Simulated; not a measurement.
# The crystal structure of SrCu₂O₃

SrCu₂O₃ (space group Cmmm, No. 65); a = 3.918 Å, b = 11.404 Å and c = 3.493 Å. This is the relaxed structure, by PBEsol.

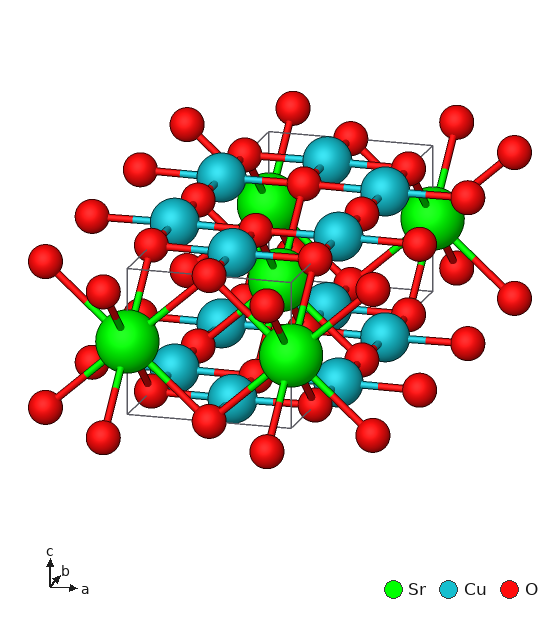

Atoms beyond the cell are drawn where they complete the neighbours of those inside.

**How many O atoms surround each Sr, and how far away?** Eight O, 2.61–2.62 Å away.

**How many O atoms surround each Cu, and how are they arranged?** Four O, in a flat square, 1.88–1.96 Å away.

Measured cost: 5.2 min on 4 threads of Arm Neoverse N1, shared host (cell relaxation, PBEsol, SrCu2O3, 12 atoms, k-mesh 8×4×8, cutoff 420 eV).
